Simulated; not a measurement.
# Ga_Zn (+1) in a 54-atom cell of ZnS (F-43m)

Aim: the structure, spin and electronic states of Ga_Zn in ZnS (F-43m) with charge +1. The model is a cell of 54 host atoms with 1 Zn taken out and 1 Ga put in.

Main program and level: unnamed code; plane-wave PAW DFT, r2SCAN; relaxation and single points of a defect supercell at fixed charge in a uniform background.

## (1) The structure

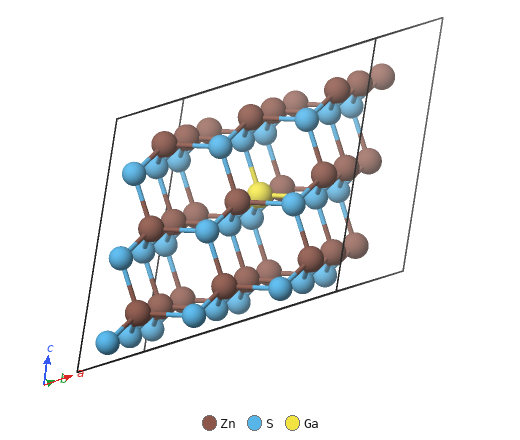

The cell as given, slightly off an axis (zinc brown, sulfur blue, gallium yellow).

The cell holds 54 atoms: 26 Zn, 27 S and 1 Ga. Its edges and angles: a = 11.435 Å, b = 11.435 Å, c = 11.435 Å, α = 60.0°, β = 60.0°, γ = 60.0°. It derives from ZnS (space group F-43m). Nearest the centre at fractional (0.667, 0.333, 0.667): Ga47 at 0.00 Å, S22 at 2.33 Å, S40 at 2.33 Å, S24 at 2.33 Å, S28 at 2.33 Å, Zn11 at 3.81 Å, Zn51 at 3.81 Å, Zn43 at 3.81 Å. The cell carries charge +1.

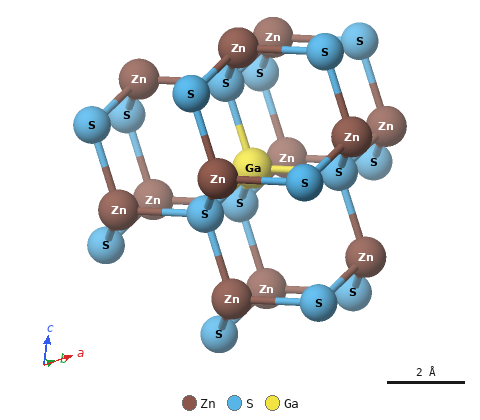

The atoms within 5 Å of the centre.

As a file:

```xyz
54
Lattice="0.0000 8.0855 8.0855 8.0855 0.0000 8.0855 8.0855 8.0855 0.0000" Properties=species:S:1:pos:R:3 pbc="T T T"
Zn    0.0000    0.0000    0.0000
S     4.0427    4.0427    4.0427
Zn    2.6952    2.6952    0.0000
S     6.7379    6.7379    4.0427
Zn    5.3903    5.3903    0.0000
S     9.4331    9.4331    4.0427
Zn    2.6952    0.0000    2.6952
S     6.7379    4.0427    6.7379
Zn    5.3903    2.6952    2.6952
S     9.4331    6.7379    6.7379
Zn    8.0855    5.3903    2.6952
S    12.1282    9.4331    6.7379
Zn    5.3903    0.0000    5.3903
S     9.4331    4.0427    9.4331
Zn    8.0855    2.6952    5.3903
S    12.1282    6.7379    9.4331
Zn   10.7806    5.3903    5.3903
S    14.8234    9.4331    9.4331
Zn    0.0000    2.6952    2.6952
S     4.0427    6.7379    6.7379
Zn    2.6952    5.3903    2.6952
S     6.7379    9.4331    6.7379
Zn    5.3903    8.0855    2.6952
S     9.4331   12.1282    6.7379
Zn    2.6952    2.6952    5.3903
S     6.7379    6.7379    9.4331
Zn    5.3903    5.3903    5.3903
S     9.4331    9.4331    9.4331
Zn    8.0855    8.0855    5.3903
S    12.1282   12.1282    9.4331
Zn    5.3903    2.6952    8.0855
S     9.4331    6.7379   12.1282
Zn    8.0855    5.3903    8.0855
S    12.1282    9.4331   12.1282
Zn   10.7806    8.0855    8.0855
S    14.8234   12.1282   12.1282
Zn    0.0000    5.3903    5.3903
S     4.0427    9.4331    9.4331
Zn    2.6952    8.0855    5.3903
S     6.7379   12.1282    9.4331
Zn    5.3903   10.7806    5.3903
S     9.4331   14.8234    9.4331
Zn    2.6952    5.3903    8.0855
S     6.7379    9.4331   12.1282
Zn    5.3903    8.0855    8.0855
S     9.4331   12.1282   12.1282
Ga    8.0855   10.7806    8.0855
S    12.1282   14.8234   12.1282
Zn    5.3903    5.3903   10.7806
S     9.4331    9.4331   14.8234
Zn    8.0855    8.0855   10.7806
S    12.1282   12.1282   14.8234
Zn   10.7806   10.7806   10.7806
S    14.8234   14.8234   14.8234
```

Known beforehand: the electronic dielectric constant, 6.09, and the static one, 9.21, computed on the host (DFPT, PBEsol, on the r2SCAN cell), and a cell off the functional's own equilibrium shifts the ionic part.

The cell's shortest repeat is 11.4 Å.

## (2) Relaxation, r2SCAN

Each atom starts 0.05 Å or so off its site in a random direction: a symmetric start keeps its symmetry, and would miss off-centre moves and Jahn–Teller distortions. Forces are taken at one point at (¼, ¼, ¼). The cell holds 1 electron fewer than the neutral one, with a uniform background that keeps it neutral on the whole.

Input file qp1.relax/input.yaml:

```yaml
crystal:
  lattice:
    - [0.0, 2.69516123, 2.69516123]
    - [2.69516123, 0.0, 2.69516123]
    - [2.69516123, 2.69516123, 0.0]
  atoms:
    - { symbol: Zn, position: [0.0, 0.0, 0.0] }
    - { symbol: S, position: [0.75, 0.75, 0.75] }
  supercell: [3, 3, 3]
  defects: [{ substitution: { at: 46, symbol: Ga } }]
total_charge: 1
basis:
  ecutwfc: 500
  xc_grid: 2
hamiltonian:
  xc: r2scan
  pseudopotentials: { kind: paw, paw: { folder: soft_1 } }
kpoints:
  mp_grid: { grid: [1, 1, 1], shift: [0.25, 0.25, 0.25] }
scf:
  occupations: { method: fixed }
  max_iter: 100
output:
  forces: true
  charged_corrections: { epsilon: 6.09, static_epsilon: 9.21 }
relax:
  f_tol: 0.02
  max_steps: 80
  random_displacement: { amplitude: 0.05, seed: 8452 }
checkpoint:
  write: "../qp1.relax.run"
  compress: false
  write_wavefunctions: true
  write_every: 100000
```

Command:

```console
$ dft run input.yaml --threads 4 --pin off --max-ram 15073MiB --backend cpu --events-out ev --progress --plain --runs-dir out
```

Numbers of over 12 decimals in the logs are rounded to 6 here.

The log of the run:

```text
[... repeated set-up lines and file paths are left out, and long positions are rounded to six places ...]
Engine: dft, aarch64-unknown-linux-gnu
Pseudopotentials: kind: paw
Pseudopotential: Zn, paw, valence charge 12, recommended cutoff 500 eV (meta_gga), soft_1/Zn.paw
Pseudopotential: S, paw, valence charge 6, recommended cutoff 500 eV (meta_gga), soft_1/S.paw
Pseudopotential: Ga, paw, valence charge 13, recommended cutoff 500 eV (meta_gga), soft_1/Ga.paw
Functional definition: r2SCAN
  parameter k0 = 0.174
  parameter k1 = 0.065
  parameter a1 = 4.9479
  exchange = r2scan_x(k0 = k0, k1 = k1, a1 = a1)
  correlation = r2scan_c
Crystal: 54 atoms, lattice volume = 1057.178 Å³
Basis set: ecut = 500 eV, 26813 PW (Γ), exchange–correlation on 180×180×180 points (8 copies of the dense FFT grid, shifted against one another)
Bands: 297, of which v1, the nominal top of the filled ones, is band 243 counted from 1 (242 counted from 0)
Symmetry: 1 space group operations
k-points: 1
Non-local potential: Zn, projectors of the file, l = 0: 2, l = 1: 2, l = 2: 3, l = 3: 1
Non-local potential: S, projectors of the file, l = 0: 2, l = 1: 2, l = 2: 1
Non-local potential: Ga, projectors of the file, l = 0: 2, l = 1: 2, l = 2: 3, l = 3: 1
PAW form: soft (Blöchl's): semilocal exchange-correlation on the pseudo side does not see the compensation charge
PAW frozen core: Zn, regenerated for the run's functional (the file was generated under x = pbe(κ = 0.804, μ = 0.219515), c = pbe(β = 0.066725))
PAW frozen core: S, regenerated for the run's functional (the file was generated under x = pbe(κ = 0.804, μ = 0.219515), c = pbe(β = 0.066725))
PAW frozen core: Ga, regenerated for the run's functional (the file was generated under x = pbe(κ = 0.804, μ = 0.219515), c = pbe(β = 0.066725))
PAW one-centre angular grid: Zn, 590 points (default); XC on 160 Gauss nodes
PAW one-centre angular grid: S, 302 points (default); XC on 160 Gauss nodes
PAW one-centre angular grid: Ga, 590 points (default); XC on 160 Gauss nodes
Initial density: superposition of atomic densities (chi_scale 0.1, normalization cell, long waves kept (reshape's long-wave potential 0.06 eV rms))
Initial wavefunctions: pseudopotential atomic-orbital guess
Functional: x = r2scan, c = r2scan; τ floored in thin density (d = 2e-4 eV/Å³)
SCF iter   1: F=—  HF=-114774.507749 eV  |F-HF|=—  |Δ(HF+E_count)|=         —  Δρ=6.22e-2  dr2=2.25e1  dr2_τ=4.06e-1  ethr=3.10e-3  ⟨swp⟩=5.0  Hψ=1078  notcnv=0  defer=51
preconditioner: auto → Resta (q_TF=auto, 2.397 Å⁻¹)  ε∞=5.3  [insulator: Δε(μ)=3.104 eV  Ē_g=12.183 eV  n_scr=258 (ndim 8)  ℏωp=25.2 eV  f_vac=0.000  ε∞_Penn≈5.3]
SCF iter   2: F=—  HF=-114771.008603 eV  |F-HF|=—  |Δ(HF+E_count)|=    3.50e0  Δρ=1.95e-2  dr2=3.48e0  dr2_τ=5.31e-2  ethr=3.10e-3  ⟨swp⟩=2.0  Hψ=541  notcnv=0  defer=50
SCF iter   3: F=—  HF=-114770.963397 eV  |F-HF|=—  |Δ(HF+E_count)|=   4.52e-2  Δρ=1.38e-2  dr2=1.49e0  dr2_τ=1.36e-2  ethr=7.16e-4  ⟨swp⟩=2.0  Hψ=537  notcnv=0  defer=52
SCF iter   4: F=—  HF=-114770.924984 eV  |F-HF|=—  |Δ(HF+E_count)|=   3.84e-2  Δρ=4.47e-3  dr2=1.36e-1  dr2_τ=1.39e-3  ethr=3.07e-4  ⟨swp⟩=3.0  Hψ=463  notcnv=0  defer=52
SCF iter   5: F=—  HF=-114770.958425 eV  |F-HF|=—  |Δ(HF+E_count)|=   3.34e-2  Δρ=1.48e-3  dr2=1.28e-2  dr2_τ=4.02e-4  ethr=2.79e-5  ⟨swp⟩=2.0  Hψ=569  notcnv=0  defer=52
SCF iter   6: F=—  HF=-114770.954719 eV  |F-HF|=—  |Δ(HF+E_count)|=   3.71e-3  Δρ=7.04e-4  dr2=2.82e-3  dr2_τ=3.97e-5  ethr=2.64e-6  ⟨swp⟩=2.0  Hψ=494  notcnv=0  defer=52
SCF iter   7: F=—  HF=-114770.956250 eV  |F-HF|=—  |Δ(HF+E_count)|=   1.53e-3  Δρ=2.33e-4  dr2=4.78e-4  dr2_τ=7.46e-6  ethr=5.81e-7  ⟨swp⟩=2.0  Hψ=430  notcnv=0  defer=52
SCF iter   8: F=—  HF=-114770.956481 eV  |F-HF|=—  |Δ(HF+E_count)|=   2.31e-4  Δρ=1.81e-4  dr2=1.73e-4  dr2_τ=1.87e-6  ethr=9.84e-8  ⟨swp⟩=2.0  Hψ=492  notcnv=0  defer=52
SCF iter   9: F=—  HF=-114770.956376 eV  |F-HF|=—  |Δ(HF+E_count)|=   1.05e-4  Δρ=4.26e-5  dr2=1.11e-5  dr2_τ=1.39e-7  ethr=3.56e-8  ⟨swp⟩=2.0  Hψ=492  notcnv=0  defer=52
SCF iter  10: F=-114770.956386 eV  HF=-114770.956386 eV  |F-HF|=2.02e-9  |Δ(HF+E_count)|=   1.07e-5  Δρ=5.93e-6  dr2=5.13e-7  dr2_τ=2.39e-8  ethr=2.06e-9  ⟨swp⟩=4.0  Hψ=1025  notcnv=0
SCF 1 converged in 10 iterations: F = -114770.956386 eV  dr2 = 5.13e-7
  greatest PAW one-centre occupation: 0.994 electrons in one spin orbital (limit 2), on the Ga atom at site 46 (counted from 0), in its partial waves of l = 2
relax step   1: F+E_penalty+E_count = -114770.95638639 eV  Δ(F+E_penalty+E_count) = +0.000e0 eV  max|allowed force component| = 9.330e-1 eV/Å  Δτ_max = 0.0000 Å  (10 SCF iters, dr2 threshold 1.00e-5 eV, accepted)
[... the SCF cycles and remarks between the steps are left out from here to the last step ...]
relax step   2: F+E_penalty+E_count = -114771.52319058 eV  Δ(F+E_penalty+E_count) = -5.668e-1 eV  max|allowed force component| = 4.479e-1 eV/Å  Δτ_max = 0.0534 Å  (6 SCF iters, dr2 threshold 5.44e-5 eV, accepted)
relax step   3: F+E_penalty+E_count = -114771.71924321 eV  Δ(F+E_penalty+E_count) = -1.961e-1 eV  max|allowed force component| = 4.318e-2 eV/Å  Δτ_max = 0.0707 Å  (6 SCF iters, dr2 threshold 1.25e-5 eV, accepted)
SCF iter   1: F=—  HF=-114771.716726 eV  |F-HF|=—  |Δ(HF+E_count)|=         —  Δρ=4.68e-4  dr2=1.19e-3  dr2_τ=4.07e-3  ethr=4.94e-6  ⟨swp⟩=5.0  Hψ=681  notcnv=0  defer=52
SCF iter   2: F=—  HF=-114771.720343 eV  |F-HF|=—  |Δ(HF+E_count)|=   3.62e-3  Δρ=2.48e-4  dr2=2.45e-4  dr2_τ=7.02e-6  ethr=2.45e-7  ⟨swp⟩=2.0  Hψ=569  notcnv=0  defer=52
SCF iter   3: F=—  HF=-114771.720396 eV  |F-HF|=—  |Δ(HF+E_count)|=   5.30e-5  Δρ=7.33e-5  dr2=3.00e-5  dr2_τ=9.54e-7  ethr=5.03e-8  ⟨swp⟩=2.0  Hψ=436  notcnv=0  defer=52
SCF iter   4: F=—  HF=-114771.721050 eV  |F-HF|=—  |Δ(HF+E_count)|=   6.54e-4  Δρ=3.32e-5  dr2=7.07e-6  dr2_τ=9.47e-8  ethr=6.18e-9  ⟨swp⟩=2.0  Hψ=492  notcnv=0  defer=48
SCF iter   5: F=—  HF=-114771.721047 eV  |F-HF|=—  |Δ(HF+E_count)|=   3.01e-6  Δρ=9.18e-6  dr2=1.14e-6  dr2_τ=1.82e-8  ethr=1.46e-9  ⟨swp⟩=2.0  Hψ=492  notcnv=0  defer=48
SCF iter   6: F=—  HF=-114771.721047 eV  |F-HF|=—  |Δ(HF+E_count)|=   2.52e-7  Δρ=3.16e-6  dr2=1.21e-7  dr2_τ=1.63e-9  ethr=2.34e-10  ⟨swp⟩=2.0  Hψ=492  notcnv=0  defer=48
SCF iter   7: F=-114771.721047 eV  HF=-114771.721047 eV  |F-HF|=7.00e-9  |Δ(HF+E_count)|=   6.56e-9  Δρ=1.63e-6  dr2=2.65e-8  dr2_τ=3.04e-10  ethr=2.06e-11  ⟨swp⟩=5.0  Hψ=1217  notcnv=0
SCF 4 converged in 7 iterations: F = -114771.721047 eV  dr2 = 2.65e-8
relax step   4: F+E_penalty+E_count = -114771.72104717 eV  Δ(F+E_penalty+E_count) = -1.804e-3 eV  max|allowed force component| = 1.354e-2 eV/Å  Δτ_max = 0.0068 Å  (7 SCF iters, accepted)
NSCF: frozen V_eff on 1 k-points
the band table was solved once a step of the walk had ended and its energy, with any forces and stress, was formed, with the checks that follow a solve (1323 applications of the Hamiltonian). They found nothing against the state; [...]
iter 1 solved again at ethr=5.48e-12 eV; its pass at ethr=3.10e-3 eV (dr2=2.66e-8 eV) is discarded
SCF iter   1: F=—  HF=-114771.721047 eV  |F-HF|=—  |Δ(HF+E_count)|=         —  Δρ=1.63e-6  dr2=2.65e-8  dr2_τ=3.04e-10  ethr=5.48e-12  ⟨swp⟩=2.0  Hψ=1068  notcnv=0
SCF iter   2: F=-114771.721047 eV  HF=-114771.721047 eV  |F-HF|=1.02e-9  |Δ(HF+E_count)|=  9.90e-10  Δρ=8.03e-7  dr2=9.61e-9  dr2_τ=9.23e-11  ethr=5.45e-12  ⟨swp⟩=4.0  Hψ=820  notcnv=0
SCF 5 converged in 2 iterations: F = -114771.721047 eV  dr2 = 9.61e-9
NSCF: frozen V_eff on 1 k-points
the band table was solved once a step of the walk had ended and its energy, with any forces and stress, was formed, with the checks that follow a solve (914 applications of the Hamiltonian). They found nothing against the state; [...]
SCF converged after 2 iterations
Free energy (F): -114771.721047 eV
Harris-Foulkes:  -114771.721047 eV  (|F-HF|=1.02e-9)
Internal energy: -114771.721047 eV  (E = F + TS)
E sigma→0 (E₀):  -114771.721047 eV
Fermi energy:    5.577818 eV
--- Per-component energies (eV) ---
  E_band       = -109.841452
  E_kinetic    = 6760.849021
  E_local      = -60727.684963  (includes V_loc(G=0)·N_el)
  E_nonlocal   = 22323.185169
  E_hartree    = 23590.978941
  E_xc         = -4135.601093
  E_vxc        = -3786.369097  (∫ρ·V_xc dr)
  E_paw        = -68494.310012  (= ΣΔE_a)
  E_vpaw       = -12045.162167  (= ΣTr[D̂ρ^β])
  E_aug_tail   = 0.001828  (compensation charges beyond the density's cutoff)
  E_vtau       = 183.380572  (kinetic-family band-sum trace: ∫τ·v_τ [+ j·A + Jᵃ·Aᵃ] dr)
  E_ewald      = -34080.775132
  E_core_change = -8.364805  (= ΣΔE_core)
  E_smearing   = -0.000000  (= −TS)
  E_closure    = 0.000000  (closes the sum)
  E_deformation_potential = 11.978897  (in the stress; not in F)
  Σ components = -114771.721047   (vs F -114771.721047, Δ=0.00e0)
--- Forces (eV/Å), atoms counted from 1 ---
  atom   1  Zn    -0.01096734     0.00159659     0.00180160
  atom   2  S      0.00312237    -0.00535224    -0.00372564
  [... 8 atoms left out ...]
  atom  11  Zn    -0.00709898    -0.00003942    -0.00159476
  [... 10 atoms left out ...]
  atom  22  S      0.01356479     0.00501730     0.00588539
  [... 1 atom left out ...]
  atom  24  S      0.00654503    -0.00922690    -0.00574705
  atom  25  Zn    -0.00782084     0.01138823    -0.00226976
  [... 2 atoms left out ...]
  atom  28  S      0.00547504    -0.00835354    -0.00264859
  [... 6 atoms left out ...]
  atom  35  Zn    -0.00506070     0.00672169    -0.00718097
  [... 4 atoms left out ...]
  atom  40  S     -0.00615129     0.00362066     0.00478726
  [... 2 atoms left out ...]
  atom  43  Zn    -0.00419248     0.00285735     0.00030488
  [... 3 atoms left out ...]
  atom  47  Ga    -0.00564786    -0.01021045    -0.00867549
  [... 5 atoms left out ...]
  atom  53  Zn    -0.00299690     0.00747148     0.00120943
  [... 1 atom left out ...]
  max |Σ_I F_I| component: 1.34e-3 eV/Å
--- Charged-cell corrections in eV (Makov–Payne, q = +1.000 e, ε = 9.210) ---
  F (periodic)     = -114771.721047  (uncorrected; the corrections below are reported, never added to it)
  E_corr1          = +0.221642  (monopole, q²α_M/2εL)
  F Makov-Payne    = -114771.499405  (F + E_corr1; no measured alignment; for a localised charge, not one spread in a band: unchecked)
  no potential alignment in this run, which stands beside a crystal: run the host's input off dft write-host-input, and read the two finished runs by dft place-levels (neither reads a slab, a wire or a sheet, whose cell leaves a vacuum)
--- Band table (eV) ---
  k-point 0: bands = ["-9.6366", "-9.6339", "-9.6336", "-9.4221", [... 289 left out ...] "12.7031", "12.8856", "12.9129", "12.9164"]
--- Relaxed structure (4 steps of the walk, 4 accepted, 0 SCFs on fresh bases) ---
  F+E_penalty+E_count = -114771.72104717 eV   max|allowed force component| = 1.354e-2 eV/Å
  atoms:
    - { symbol: Zn, position: [0.001198, -0.001103, 0.000726] }
    - { symbol: S, position: [0.251174, 0.249463, 0.250054] }
    [... 8 atoms left out ...]
    - { symbol: Zn, position: [0.001039, 0.334954, 0.668575] }
    [... 10 atoms left out ...]
    - { symbol: S, position: [0.585473, 0.250837, 0.584590] }
    [... 1 atom left out ...]
    - { symbol: S, position: [0.585686, 0.251211, 0.912887] }
    - { symbol: Zn, position: [0.328981, 0.335262, 0.000125] }
    [... 2 atoms left out ...]
    - { symbol: S, position: [0.585679, 0.579163, 0.584775] }
    [... 6 atoms left out ...]
    - { symbol: Zn, position: [0.329102, 0.666950, 0.668411] }
    [... 4 atoms left out ...]
    - { symbol: S, position: [0.913683, 0.251254, 0.584801] }
    [... 2 atoms left out ...]
    - { symbol: Zn, position: [0.669316, 0.334937, 0.000252] }
    [... 3 atoms left out ...]
    - { symbol: Ga, position: [0.667449, 0.332863, 0.666591] }
    [... 5 atoms left out ...]
    - { symbol: Zn, position: [0.669143, 0.666660, 0.668461] }
    [... 1 atom left out ...]
```

Wall time 2 min (4 threads of Arm Neoverse V2, shared host); peak memory 2.9 GiB.

The steps of the relaxation:

```csv
step,energy less that of the first step (eV),largest force component (eV/Å)
1,0.0000,0.9330
2,-0.5668,0.4479
3,-0.7629,0.0432
4,-0.7647,0.0135
```

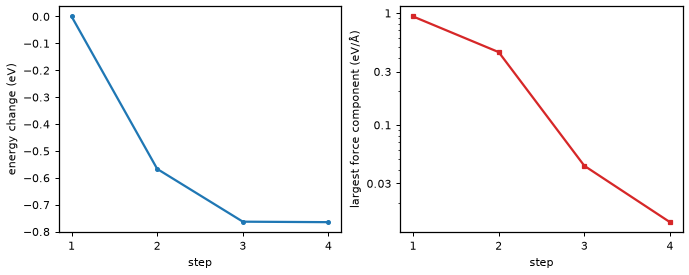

Energy and largest force along the relaxation.

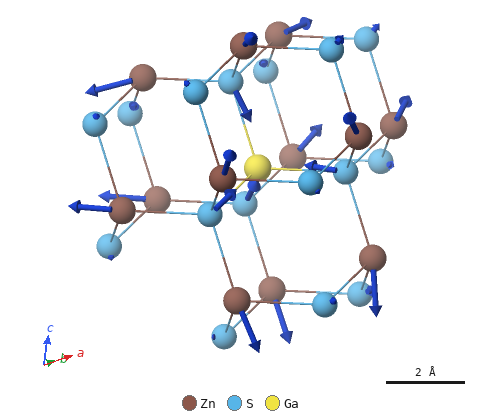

Displacements in the relaxation from the typed sites near the centre, exaggerated, the mean shift taken out; the longest in the cell stands for 0.05 Å.

The atoms that moved most (Å, from the sites as typed, ahead of the random displacement, the mean shift of all atoms taken out):

```csv
atom,dx,dy,dz,length
Zn25,0.020,-0.039,-0.022,0.049
Zn35,0.020,-0.025,-0.035,0.047
Zn9,-0.023,-0.036,0.021,0.047
Zn51,-0.037,-0.023,0.019,0.047
Zn5,-0.022,0.017,-0.038,0.047
Zn41,-0.023,0.030,-0.027,0.046
Zn29,0.030,-0.025,-0.023,0.046
Zn37,-0.034,0.019,-0.023,0.045
```

The largest force component ends at 0.0135 eV/Å, within the tolerance of 0.02 eV/Å. The energy fell by 0.76 eV, counted from the randomly displaced start.

Neighbours of Ga47 at the end:

```csv
atom,distance (Å)
S22,2.297
S40,2.299
S24,2.300
S28,2.300
Zn53,3.837
Zn11,3.838
Zn43,3.838
Zn5,3.838
Zn37,3.840
Zn51,3.842
Zn25,3.842
Zn9,3.842
Zn35,3.845
Zn45,3.846
Zn41,3.846
Zn29,3.846
```

[end of part 1 of 2]

[Logs are printed without paths, hosts, clocks, repeated set-up lines and the standing remarks that a program may print on its own settings, such as how far it seeks lower states.]

[Hosts, paths, dates, database ids (printed as entryN), source tags and the programs' standing remarks are cut or masked in the printed files.]

[A defect's name tells the site on which it was built; relaxed atoms can leave that site.]

[For some hosts the program warned that the k-mesh of the response run may be too coarse for force constants and the static dielectric constant; such warnings are not shown here.]
